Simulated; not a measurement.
# Atomic calculation for Pm³⁺

The promethium ion Pm³⁺ in the configuration [Xe] 4f4. Computed at this level: scalar-relativistic Kohn-Sham, BLYP, spin-unpolarised, spherical densities, point nucleus (the in-house radial solver).

**The input**
```
Z 61
configuration [Xe] 4f4
relativity scalar-relativistic
functional b88,lyp
spin unpolarised
nucleus point
c 137.035999084
```

Energies in input and log are in hartree, lengths in bohr.

**The program's output**
```
1s      1   2.0000       -1655.94517198
2s      1   2.0000        -270.18984697
2p      1   6.0000        -241.40849935
3s      1   2.0000         -59.82410236
3p      1   6.0000         -50.78939525
3d      1  10.0000         -38.40495090
4s      1   2.0000         -12.80066332
4p      1   6.0000          -9.83071126
4d      1  10.0000          -5.63575969
4f      1   4.0000          -1.15663079
5s      1   2.0000          -2.53870911
5p      1   6.0000          -1.79458910
Etot -10019.881641610484
Ekin 10688.567891526609
Encl -24298.600381650176
Eh 3818.5949641133457
Exc -228.44411560026305
err 9.674990736398135e-09
it 14
```

**Orbitals**

| orbital | occupation | energy (eV) | ⟨r⟩ (bohr) | outer maximum (bohr) |
| --- | --- | --- | --- | --- |
| 1s | 2 | −45060.6 | 0.02318 | 0.0148 |
| 2s | 2 | −7352.2 | 0.09895 | 0.0838 |
| 2p | 6 | −6569.1 | 0.08710 | 0.0676 |
| 3s | 2 | −1627.9 | 0.2606 | 0.239 |
| 3p | 6 | −1382.0 | 0.2588 | 0.234 |
| 3d | 10 | −1045.1 | 0.2363 | 0.192 |
| 4s | 2 | −348.324 | 0.5920 | 0.552 |
| 4p | 6 | −267.507 | 0.6264 | 0.575 |
| 4d | 10 | −153.357 | 0.6849 | 0.601 |
| 5s | 2 | −69.082 | 1.405 | 1.27 |
| 5p | 6 | −48.833 | 1.616 | 1.43 |
| 4f | 4 | −31.474 | 0.9381 | 0.626 |

**Slater integrals of the outer shells (hartree)**

| integral | value |
| --- | --- |
| F0(4f,4f) | 0.9914 |
| F2(4f,4f) | 0.4647 |
| F4(4f,4f) | 0.2902 |
| F6(4f,4f) | 0.2084 |
| F0(4f,5p) | 0.6594 |
| F2(4f,5p) | 0.2389 |
| G2(4f,5p) | 0.1317 |
| G4(4f,5p) | 0.1008 |

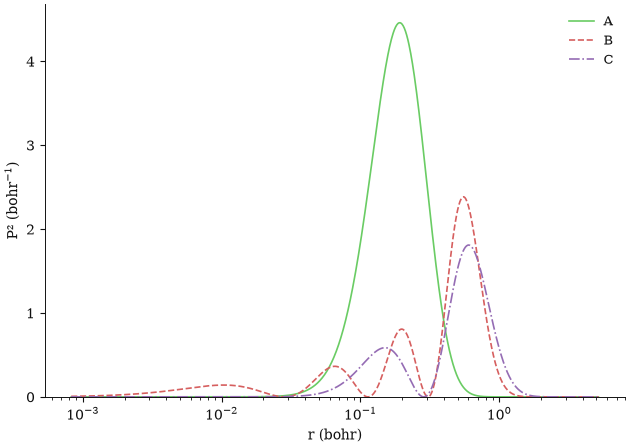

**Figure 1.** The radial probability densities P² of 4d, 3d and 4s. A is 3d; B is 4s; C is 4d. 3d: outer maximum at 0.192 bohr, ⟨r⟩ = 0.236 bohr, 0 nodes, eigenvalue −1045 eV; 4s: outer maximum at 0.552 bohr, ⟨r⟩ = 0.592 bohr, 3 nodes, eigenvalue −348.3 eV; 4d: outer maximum at 0.601 bohr, ⟨r⟩ = 0.685 bohr, 1 node, eigenvalue −153.4 eV.

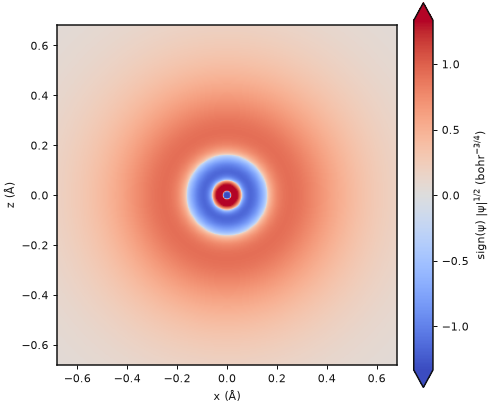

**Figure 2.** The 4s orbital. In the xz plane through the nucleus, the colour gives the signed square root of ψ. (1 bohr = 0.529 Å.) The radial function comes from the spherical calculation and is multiplied by a real spherical harmonic; the overall sign is chosen so that the largest lobe of P(r) is positive; at the scalar-relativistic level it is the large component. It has no angular node and 3 radial nodes, at r = 0.0284, 0.113 and 0.307 bohr; only the outer 2 can be made out at this scale. The outermost maximum of P² lies at 0.552 bohr, ⟨r⟩ = 0.592 bohr, 90 % of the charge lies within 0.850 bohr, and the eigenvalue is −348.3 eV, with 2 electrons in the shell.

**Results in brief**

```
                       quantity                      value
                        outcome                  converged
                   total energy        −10019.8816 hartree
                 kinetic energy         10688.5679 hartree
        electron–nucleus energy        −24298.6004 hartree
                 Hartree energy          3818.5950 hartree
    exchange–correlation energy        −228.444116 hartree
radius at density 0.001 e/bohr³                  3.36 bohr
                 SCF iterations                         14
                       hardware  1 CPU thread, shared host
```

Cost: the run behind this took 0.11 s of wall time on one thread (processor not recorded).
